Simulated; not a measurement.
# Molecular dynamics, with input and output: C2H5AlO

- system: C2H5AlO
- method: RKS BLYP/def2-SVP

The geometry comes from this level: PBE0-D4/def2-TZVP. Figures and captions count atoms from 1; the log counts them from 0 in places.

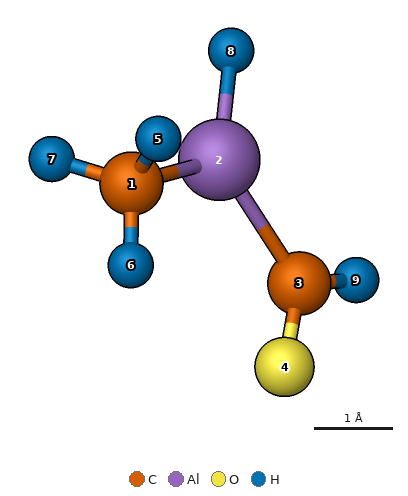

Fig. 1: The input geometry (ball-and-stick view, seen at a tilt; atoms are numbered from 1 in the order of the input). Sticks mark near contacts. Bond lengths as drawn: Al–C 1.94 to 2.03 Å, Al–H 1.59 Å, C–H 1.09 to 1.12 Å and C–O 1.21 Å.

### The input
```yaml
crystal:
  periodic: [false, false, false]
  atoms:
    - {symbol: C, position_ang: [-0.623688, 0.804073, -1.111927]}
    - {symbol: Al, position_ang: [-0.021588, -0.783553, -0.171007]}
    - {symbol: C, position_ang: [0.889735, -0.494540, 1.623256]}
    - {symbol: O, position_ang: [0.949778, 0.636847, 2.055435]}
    - {symbol: H, position_ang: [-0.088152, 0.923714, -2.060005]}
    - {symbol: H, position_ang: [-0.462020, 1.704550, -0.515251]}
    - {symbol: H, position_ang: [-1.687203, 0.741211, -1.363623]}
    - {symbol: H, position_ang: [-0.205776, -2.266219, -0.720574]}
    - {symbol: H, position_ang: [1.337312, -1.312385, 2.246496]}
basis:
  gaussian: {orbitals: def2-SVP}
hamiltonian: {xc: {name: BLYP}}
md: {timestep: 1 fs, n_steps: 50, ensemble: nvt_langevin, temperature: 300, initial_velocities: maxwell_boltzmann, friction: 0.01, seed: 854}
```

Machine: 2 threads of Arm Neoverse V1, 23 GiB of memory available, shared host.

Run as:
```bash
dft run in.yaml --threads 2 --pin off --events-out ev --progress --plain --max-ram 4352MiB
```

### The program's output
```
Functional definition: BLYP
  name "BLYP"
  cite "Becke, Phys. Rev. A 38, 3098 (1988) doi:10.1103/PhysRevA.38.3098"
  cite "Lee, Yang & Parr, Phys. Rev. B 37, 785 (1988) doi:10.1103/PhysRevB.37.785"
  parameter beta = 0.0042
  parameter a = 0.04918
  parameter b = 0.132
  parameter c = 0.2533
  parameter d = 0.349
  exchange = b88_x(beta = beta)
  correlation = lyp_c(a = a, b = b, c = c, d = d)
942 factors; their error is unknown
mean field evaluation 1: about -10779.2617 eV, gradient 7.2e1 eV
mean field evaluation 2: about -10713.6860 eV, gradient 1.6e2 eV
mean field evaluation 4: about -10791.4975 eV, gradient 7.6e0 eV
mean field evaluation 8: about -10791.7668 eV, gradient 2.9e-1 eV
mean field evaluation 16: about -10791.7255 eV, gradient 5.2e-4 eV
mean field -10791.72553217 eV, -396.5885984131 hartree, gradient 2.1e-5 eV, S^2 0.000000; 0 other end points of the search recorded, 0 dependent functions left out
the calculation of the forces begins
reference -10791.72584963 eV, -396.5886100795 hartree; 19, 19 occupied and 66, 66 virtual orbitals, 942 factors
md step     0: t =     0.00 fs  T =   266.7 K  F+E_penalty+E_count = -10791.72553217 eV  E_kin = 0.310224 eV  (28 SCF iters)
these checks for a lower state are left out or cut short: starts, cluster_reference, orbital_swaps, neighbouring_geometries, increment
942 factors; their error is unknown
mean field -10791.74100272 eV, -396.5891669452 hartree, gradient 1.3e-5 eV, S^2 0.000000; 0 other end points of the search recorded, 0 dependent functions left out
the calculation of the forces begins
reference -10791.74132268 eV, -396.5891787035 hartree; 19, 19 occupied and 66, 66 virtual orbitals, 942 factors
md step     1: t =     1.00 fs  T =   289.6 K  F+E_penalty+E_count = -10791.74100272 eV  E_kin = 0.336848 eV  (31 SCF iters)
[... from here on the SCF iterations and repeated set-up lines of each step are left out, up to the last step ...]
md step     2: t =     2.00 fs  T =   243.2 K  F+E_penalty+E_count = -10791.67794299 eV  E_kin = 0.282873 eV  (30 SCF iters)
md step     3: t =     3.00 fs  T =   169.3 K  F+E_penalty+E_count = -10791.59675642 eV  E_kin = 0.196990 eV  (30 SCF iters)
md step     4: t =     4.00 fs  T =   129.4 K  F+E_penalty+E_count = -10791.55669542 eV  E_kin = 0.150514 eV  (31 SCF iters)
md step     5: t =     5.00 fs  T =   152.5 K  F+E_penalty+E_count = -10791.57781331 eV  E_kin = 0.177445 eV  (31 SCF iters)
md step     6: t =     6.00 fs  T =   192.9 K  F+E_penalty+E_count = -10791.63160638 eV  E_kin = 0.224411 eV  (30 SCF iters)
md step     7: t =     7.00 fs  T =   231.8 K  F+E_penalty+E_count = -10791.65841858 eV  E_kin = 0.269618 eV  (29 SCF iters)
md step     8: t =     8.00 fs  T =   214.5 K  F+E_penalty+E_count = -10791.62666202 eV  E_kin = 0.249561 eV  (29 SCF iters)
md step     9: t =     9.00 fs  T =   139.4 K  F+E_penalty+E_count = -10791.55341130 eV  E_kin = 0.162201 eV  (30 SCF iters)
md step    10: t =    10.00 fs  T =   110.7 K  F+E_penalty+E_count = -10791.50669341 eV  E_kin = 0.128763 eV  (31 SCF iters)
md step    11: t =    11.00 fs  T =   138.4 K  F+E_penalty+E_count = -10791.52814591 eV  E_kin = 0.161009 eV  (31 SCF iters)
md step    12: t =    12.00 fs  T =   205.8 K  F+E_penalty+E_count = -10791.58772883 eV  E_kin = 0.239431 eV  (31 SCF iters)
md step    13: t =    13.00 fs  T =   234.8 K  F+E_penalty+E_count = -10791.61747317 eV  E_kin = 0.273204 eV  (30 SCF iters)
md step    14: t =    14.00 fs  T =   201.7 K  F+E_penalty+E_count = -10791.59972468 eV  E_kin = 0.234590 eV  (30 SCF iters)
md step    15: t =    15.00 fs  T =   159.7 K  F+E_penalty+E_count = -10791.57015010 eV  E_kin = 0.185811 eV  (30 SCF iters)
md step    16: t =    16.00 fs  T =   162.6 K  F+E_penalty+E_count = -10791.56471487 eV  E_kin = 0.189184 eV  (30 SCF iters)
md step    17: t =    17.00 fs  T =   187.2 K  F+E_penalty+E_count = -10791.58184065 eV  E_kin = 0.217814 eV  (30 SCF iters)
md step    18: t =    18.00 fs  T =   190.3 K  F+E_penalty+E_count = -10791.59652695 eV  E_kin = 0.221387 eV  (28 SCF iters)
md step    19: t =    19.00 fs  T =   198.8 K  F+E_penalty+E_count = -10791.60667931 eV  E_kin = 0.231259 eV  (28 SCF iters)
md step    20: t =    20.00 fs  T =   215.6 K  F+E_penalty+E_count = -10791.62831184 eV  E_kin = 0.250790 eV  (29 SCF iters)
md step    21: t =    21.00 fs  T =   225.8 K  F+E_penalty+E_count = -10791.65905985 eV  E_kin = 0.262730 eV  (30 SCF iters)
md step    22: t =    22.00 fs  T =   231.6 K  F+E_penalty+E_count = -10791.67472088 eV  E_kin = 0.269435 eV  (30 SCF iters)
md step    23: t =    23.00 fs  T =   219.2 K  F+E_penalty+E_count = -10791.66432069 eV  E_kin = 0.255050 eV  (30 SCF iters)
md step    24: t =    24.00 fs  T =   233.5 K  F+E_penalty+E_count = -10791.64944355 eV  E_kin = 0.271583 eV  (29 SCF iters)
md step    25: t =    25.00 fs  T =   223.1 K  F+E_penalty+E_count = -10791.64672175 eV  E_kin = 0.259561 eV  (30 SCF iters)
md step    26: t =    26.00 fs  T =   215.0 K  F+E_penalty+E_count = -10791.64363507 eV  E_kin = 0.250081 eV  (30 SCF iters)
md step    27: t =    27.00 fs  T =   201.1 K  F+E_penalty+E_count = -10791.62523754 eV  E_kin = 0.233966 eV  (29 SCF iters)
md step    28: t =    28.00 fs  T =   182.5 K  F+E_penalty+E_count = -10791.59204460 eV  E_kin = 0.212339 eV  (30 SCF iters)
md step    29: t =    29.00 fs  T =   139.5 K  F+E_penalty+E_count = -10791.54205212 eV  E_kin = 0.162250 eV  (30 SCF iters)
md step    30: t =    30.00 fs  T =   113.7 K  F+E_penalty+E_count = -10791.49034681 eV  E_kin = 0.132308 eV  (31 SCF iters)
md step    31: t =    31.00 fs  T =    95.4 K  F+E_penalty+E_count = -10791.46905357 eV  E_kin = 0.110935 eV  (30 SCF iters)
md step    32: t =    32.00 fs  T =   126.0 K  F+E_penalty+E_count = -10791.49898776 eV  E_kin = 0.146567 eV  (30 SCF iters)
md step    33: t =    33.00 fs  T =   167.7 K  F+E_penalty+E_count = -10791.56251391 eV  E_kin = 0.195104 eV  (30 SCF iters)
md step    34: t =    34.00 fs  T =   194.7 K  F+E_penalty+E_count = -10791.59957899 eV  E_kin = 0.226490 eV  (30 SCF iters)
md step    35: t =    35.00 fs  T =   176.6 K  F+E_penalty+E_count = -10791.57037508 eV  E_kin = 0.205465 eV  (30 SCF iters)
md step    36: t =    36.00 fs  T =   132.1 K  F+E_penalty+E_count = -10791.51746436 eV  E_kin = 0.153630 eV  (30 SCF iters)
md step    37: t =    37.00 fs  T =   138.8 K  F+E_penalty+E_count = -10791.51873789 eV  E_kin = 0.161433 eV  (28 SCF iters)
md step    38: t =    38.00 fs  T =   192.1 K  F+E_penalty+E_count = -10791.57520936 eV  E_kin = 0.223464 eV  (31 SCF iters)
md step    39: t =    39.00 fs  T =   231.3 K  F+E_penalty+E_count = -10791.62535009 eV  E_kin = 0.269044 eV  (30 SCF iters)
md step    40: t =    40.00 fs  T =   224.0 K  F+E_penalty+E_count = -10791.61998105 eV  E_kin = 0.260562 eV  (30 SCF iters)
md step    41: t =    41.00 fs  T =   172.0 K  F+E_penalty+E_count = -10791.56373991 eV  E_kin = 0.200085 eV  (29 SCF iters)
md step    42: t =    42.00 fs  T =   131.0 K  F+E_penalty+E_count = -10791.51715574 eV  E_kin = 0.152369 eV  (31 SCF iters)
md step    43: t =    43.00 fs  T =   144.3 K  F+E_penalty+E_count = -10791.53379516 eV  E_kin = 0.167886 eV  (29 SCF iters)
md step    44: t =    44.00 fs  T =   199.0 K  F+E_penalty+E_count = -10791.59695219 eV  E_kin = 0.231509 eV  (30 SCF iters)
md step    45: t =    45.00 fs  T =   224.2 K  F+E_penalty+E_count = -10791.65171649 eV  E_kin = 0.260844 eV  (30 SCF iters)
md step    46: t =    46.00 fs  T =   220.6 K  F+E_penalty+E_count = -10791.67077148 eV  E_kin = 0.256639 eV  (31 SCF iters)
md step    47: t =    47.00 fs  T =   184.6 K  F+E_penalty+E_count = -10791.65383571 eV  E_kin = 0.214744 eV  (30 SCF iters)
md step    48: t =    48.00 fs  T =   164.8 K  F+E_penalty+E_count = -10791.62113950 eV  E_kin = 0.191686 eV  (30 SCF iters)
md step    49: t =    49.00 fs  T =   147.9 K  F+E_penalty+E_count = -10791.59986016 eV  E_kin = 0.172001 eV  (31 SCF iters)
these checks for a lower state are left out or cut short: starts, cluster_reference, orbital_swaps, neighbouring_geometries, increment
942 factors; their error is unknown
mean field -10791.59972114 eV, -396.5839749427 hartree, gradient 1.4e-5 eV, S^2 0.000000; 0 other end points of the search recorded, 0 dependent functions left out
the calculation of the forces begins
reference -10791.60003745 eV, -396.5839865671 hartree; 19, 19 occupied and 66, 66 virtual orbitals, 942 factors
942 factors; their error is unknown
mean field evaluation 416: about -10791.6410 eV, gradient 3.3e-1 eV
mean field -10791.59972114 eV, -396.5839749427 hartree, gradient 1.4e-5 eV, S^2 0.000000; 1 other end points of the search recorded, 0 dependent functions left out
the calculation of the forces begins
reference -10791.60003745 eV, -396.5839865671 hartree; 19, 19 occupied and 66, 66 virtual orbitals, 942 factors
md step    50: t =    50.00 fs  T =   147.1 K  F+E_penalty+E_count = -10791.59972114 eV  E_kin = 0.171105 eV  (29 SCF iters)
```

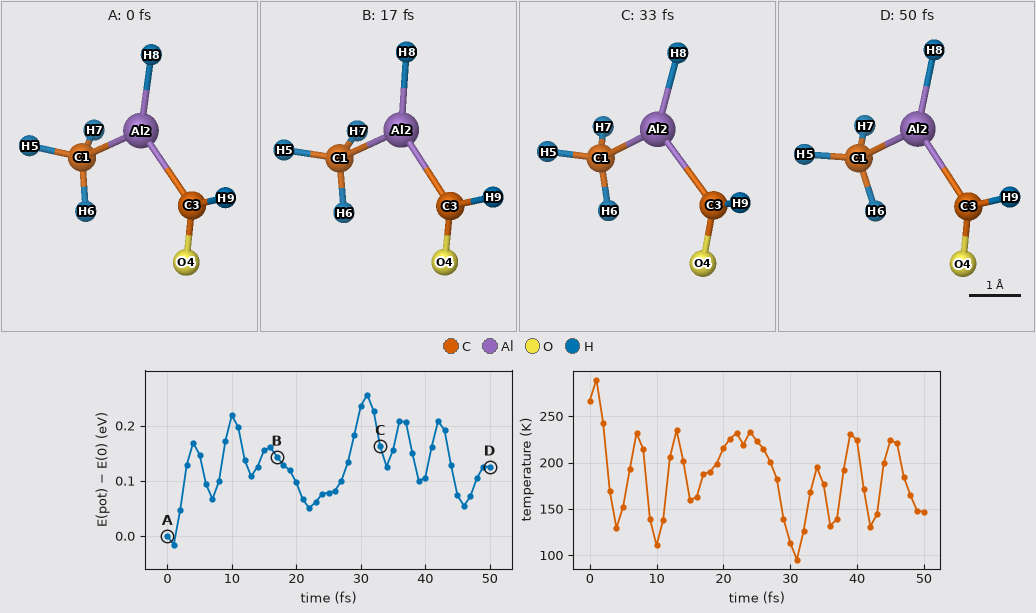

Fig. 2: Frames of the molecular dynamics (ball-and-stick, seen at a tilt) above the curves, on which the letters mark them. The trajectory kept here has 51 frames over 50 fs. The temperature starts at 267 K, ranges from 95 to 290 K and averages 173 K over the second half. The potential energy ends 0.126 eV above its first value. After an unweighted best fit of the last frame on the first, the root-mean-square displacement is 0.14 Å, and H6 has moved furthest (0.24 Å).

```
Total energy: -10791.60003745 eV, -396.5839865671 hartree
Atom 0 at    -0.490107     0.831548    -1.168203 Å, force     0.393784    -0.535271     0.382375 eV/Å
Atom 1 at     0.043988    -0.801101    -0.166681 Å, force     0.028726    -0.091828    -0.227386 eV/Å
Atom 2 at     0.822626    -0.454197     1.732054 Å, force    -1.151359     1.286132    -0.977106 eV/Å
Atom 3 at     0.791261     0.709647     2.146870 Å, force     0.272861    -0.219348    -0.195206 eV/Å
Atom 4 at     0.242391     1.042952    -1.985541 Å, force    -0.068273     0.247101     0.321047 eV/Å
Atom 5 at    -0.514866     1.619446    -0.377790 Å, force     0.032089     0.160955    -0.544873 eV/Å
Atom 6 at    -1.469122     0.702038    -1.659435 Å, force    -0.243291     0.094037     0.042002 eV/Å
Atom 7 at    -0.299694    -2.305082    -0.695231 Å, force     0.123928     0.242064     0.169164 eV/Å
Atom 8 at     0.953128    -1.250292     2.459760 Å, force     0.611533    -1.183843     1.029984 eV/Å
Dipole moment:    -0.002388    -0.227298    -0.195438 e Å
```

### Trajectory as extended XYZ (Å, eV, eV/Å), 11 of the 51 frames kept, from step=0 to step=50
```
9
Properties=species:S:1:pos:R:3:forces:R:3 step=0 time_fs=0.0 energy=-10791.72553 temperature=266.7
C    -0.6237    0.8041   -1.1119    0.0667  -0.2066   0.1284
Al   -0.0216   -0.7836   -0.1710    0.0446  -0.2470   0.0372
C     0.8897   -0.4945    1.6233   -0.1752  -0.8355  -0.5711
O     0.9498    0.6368    2.0554    0.0472   1.4735   0.5040
H    -0.0882    0.9237   -2.0600    0.2570   0.0692  -0.4815
H    -0.4620    1.7046   -0.5153    0.0822   0.4527   0.2942
H    -1.6872    0.7412   -1.3636   -0.5336  -0.0183  -0.1398
H    -0.2058   -2.2662   -0.7206   -0.0356  -0.1220  -0.0836
H     1.3373   -1.3124    2.2465    0.2468  -0.5660   0.3122
9
Properties=species:S:1:pos:R:3:forces:R:3 step=5 time_fs=5.0 energy=-10791.57781 temperature=152.5
C    -0.5960    0.8090   -1.1208   -0.5753   0.6986  -0.8093
Al   -0.0153   -0.7864   -0.1583    0.2346  -0.4296  -0.7288
C     0.9016   -0.4945    1.6050    0.0206  -0.9455   1.6050
O     0.9123    0.6500    2.0554    0.2344  -0.2490  -0.0901
H    -0.0835    0.9507   -2.1359   -0.1928  -0.1403   0.9275
H    -0.4320    1.7470   -0.4959   -0.2779  -0.6698  -0.5820
H    -1.6988    0.7083   -1.4273    0.8609   0.2591   0.4844
H    -0.1366   -2.2791   -0.7881   -0.0642   0.2280   0.1833
H     1.2658   -1.4183    2.3409   -0.2404   1.2485  -0.9900
9
Properties=species:S:1:pos:R:3:forces:R:3 step=10 time_fs=10.0 energy=-10791.50669 temperature=110.7
C    -0.5795    0.8275   -1.1424   -0.1764  -1.2346   0.6497
Al   -0.0013   -0.7989   -0.1519    0.3487   0.3597  -1.0545
C     0.9100   -0.5049    1.6131   -1.4554   2.4797  -0.4857
O     0.8858    0.6623    2.0626    0.3639  -0.8700  -0.3911
H    -0.1077    0.9911   -2.0966    0.7666   0.0241  -0.9488
H    -0.4584    1.7119   -0.5424    0.0871   0.9387   0.6326
H    -1.6331    0.7087   -1.3964   -0.8137   0.0262  -0.0420
H    -0.1116   -2.2508   -0.8213   -0.1190  -0.0619   0.1305
H     1.1313   -1.3018    2.2834    0.9982  -1.6620   1.5092
9
Properties=species:S:1:pos:R:3:forces:R:3 step=15 time_fs=15.0 energy=-10791.57015 temperature=159.7
C    -0.5688    0.8312   -1.1581   -0.4488   0.6835   0.0808
Al    0.0096   -0.8070   -0.1574    0.2858   0.7044  -0.8667
C     0.8894   -0.4784    1.6368   -0.4739  -1.0418   1.2393
O     0.8624    0.6677    2.0688    0.2753   0.2180  -0.0404
H    -0.0085    1.0539   -2.1364   -0.6839  -0.4415   0.8172
H    -0.4997    1.7910   -0.5395    0.0348  -0.8812  -0.3974
H    -1.6906    0.6896   -1.3651    1.0039   0.1996  -0.1813
H    -0.1452   -2.2330   -0.8438   -0.0748  -0.1917   0.1096
H     1.1765   -1.3524    2.4033    0.0817   0.7507  -0.7610
9
Properties=species:S:1:pos:R:3:forces:R:3 step=20 time_fs=20.0 energy=-10791.62831 temperature=215.6
C    -0.5670    0.8413   -1.1658    0.3855  -1.3581   0.9218
Al    0.0228   -0.8057   -0.1711    0.0067   0.6169  -0.3543
C     0.8593   -0.4701    1.6783   -0.0902  -1.4946  -0.0476
O     0.8479    0.6771    2.0706    0.1068   1.0561   0.4243
H     0.0185    1.0372   -2.0505    0.3594  -0.0411  -1.0704
H    -0.5403    1.7439   -0.5950    0.2517   1.0980   1.0420
H    -1.6122    0.6983   -1.3976   -0.9627  -0.2099  -0.6800
H    -0.1949   -2.2555   -0.8131    0.0100  -0.0546   0.0651
H     1.2597   -1.3086    2.3876   -0.0671   0.3873  -0.3009
9
Properties=species:S:1:pos:R:3:forces:R:3 step=25 time_fs=25.0 energy=-10791.64672 temperature=223.1
C    -0.5509    0.8334   -1.1567   -0.6788   0.4708  -0.3871
Al    0.0364   -0.7996   -0.1838   -0.3396   0.2031   0.2439
C     0.8219   -0.4815    1.7135   -0.1064   0.8221  -1.2870
O     0.8436    0.6937    2.0758   -0.1396   0.0859   0.2356
H     0.0537    1.0088   -2.1019   -0.2694  -0.0006   0.6318
H    -0.5463    1.7848   -0.5208    0.1417  -0.8776  -0.5813
H    -1.6274    0.6926   -1.5428    0.9610   0.0806   0.4144
H    -0.2304   -2.2847   -0.7393    0.0919   0.0676  -0.0515
H     1.3488   -1.2299    2.3242    0.3392  -0.8519   0.7812
9
Properties=species:S:1:pos:R:3:forces:R:3 step=30 time_fs=30.0 energy=-10791.49035 temperature=113.7
C    -0.5460    0.8242   -1.1503    0.5198  -0.9921  -0.5597
Al    0.0483   -0.7908   -0.1945   -0.5506  -0.3261   0.6180
C     0.7981   -0.4849    1.7280    1.7431   0.9110   0.6043
O     0.8421    0.7128    2.0895   -0.3585  -1.6369  -0.3089
H     0.0641    0.9829   -2.0548    0.6351   0.2740  -0.0561
H    -0.5371    1.7004   -0.5228    0.0759   0.8601   0.4898
H    -1.5117    0.7124   -1.6375   -1.0036  -0.2176   0.1019
H    -0.2500   -2.3145   -0.6674    0.1851   0.2616  -0.0761
H     1.4675   -1.2769    2.3946   -1.2463   0.8661  -0.8131
9
Properties=species:S:1:pos:R:3:forces:R:3 step=35 time_fs=35.0 energy=-10791.57037 temperature=176.6
C    -0.5451    0.8072   -1.1471    0.2727   0.9178  -0.5382
Al    0.0545   -0.7849   -0.2007   -0.3965  -0.2008   1.1174
C     0.7980   -0.4776    1.7476    0.0746   2.1964  -1.4953
O     0.8357    0.7172    2.1024   -0.3392  -0.7993  -0.0714
H     0.1663    1.0378   -1.9947   -0.1905  -0.0740   0.3404
H    -0.5152    1.7202   -0.4768   -0.1258  -0.5970  -0.3686
H    -1.5405    0.7373   -1.6608    0.2324  -0.0661   0.3792
H    -0.2544   -2.2879   -0.6072    0.0875  -0.1607  -0.2859
H     1.3615   -1.1803    2.3591    0.3847  -1.2163   0.9224
9
Properties=species:S:1:pos:R:3:forces:R:3 step=40 time_fs=40.0 energy=-10791.61998 temperature=224.0
C    -0.5402    0.8095   -1.1608    0.6336   0.2008   0.1202
Al    0.0538   -0.7874   -0.1957   -0.2754   0.3291   0.9830
C     0.7992   -0.4531    1.7485    0.6240  -0.8049  -0.4815
O     0.8211    0.7111    2.1149   -0.0820   0.3159   0.3675
H     0.2603    1.0738   -1.8997   -0.5097  -0.1196  -0.2683
H    -0.5173    1.6675   -0.4710   -0.0669   0.1826   0.3606
H    -1.5573    0.7675   -1.5961    0.1686  -0.1085  -0.3496
H    -0.2722   -2.2531   -0.6038    0.0030  -0.5929  -0.3184
H     1.2725   -1.2882    2.4469   -0.4952   0.5976  -0.4135
9
Properties=species:S:1:pos:R:3:forces:R:3 step=45 time_fs=45.0 energy=-10791.65172 temperature=224.2
C    -0.5162    0.8215   -1.1708    0.2411  -0.1987   0.6401
Al    0.0500   -0.7927   -0.1806   -0.1590  -0.0222   0.3064
C     0.8111   -0.4421    1.7395   -0.1118  -1.7026  -0.2783
O     0.8068    0.7059    2.1272    0.1356   0.8403   0.5038
H     0.2739    1.0676   -1.9147   -0.4006   0.0546  -0.2824
H    -0.5043    1.6390   -0.4196   -0.0557   0.1033  -0.0736
H    -1.5464    0.7265   -1.5852    0.3781   0.0909  -0.2699
H    -0.2887   -2.2904   -0.6429    0.0923  -0.0181  -0.0278
H     1.1108   -1.3318    2.4810   -0.1199   0.8526  -0.5184
9
Properties=species:S:1:pos:R:3:forces:R:3 step=50 time_fs=50.0 energy=-10791.59972 temperature=147.1
C    -0.4901    0.8315   -1.1682    0.3938  -0.5353   0.3824
Al    0.0440   -0.8011   -0.1667    0.0287  -0.0918  -0.2274
C     0.8226   -0.4542    1.7321   -1.1514   1.2861  -0.9771
O     0.7913    0.7096    2.1469    0.2729  -0.2193  -0.1952
H     0.2424    1.0430   -1.9855   -0.0683   0.2471   0.3210
H    -0.5149    1.6194   -0.3778    0.0321   0.1610  -0.5449
H    -1.4691    0.7020   -1.6594   -0.2433   0.0940   0.0420
H    -0.2997   -2.3051   -0.6952    0.1239   0.2421   0.1692
H     0.9531   -1.2503    2.4598    0.6115  -1.1838   1.0300
```

### Summary

- outcome: finished
- mean temperature over the second half: 173 K
- trajectory: 50 steps, 50 fs
- ensemble: nvt_langevin
- temperature in the input: 300 K
- time step: 1 fs
- potential energy (last step): −10791.6000 eV
- SCF solution under orbital rotations (last step): stable
- largest force (length of the vector) (last step): 1.984 eV/Å
- dipole moment (last step): 1.44 D
- wall time: 63 s (CPU time 2 min)
- peak memory: 0.38 GiB

### Notes

So short a trajectory is not equilibrated. The logged temperature at the start can lie below the typed one, since it is counted over all degrees of freedom. The temperature stays far from the 300 K of the thermostat over the second half: the run isn't equilibrated.
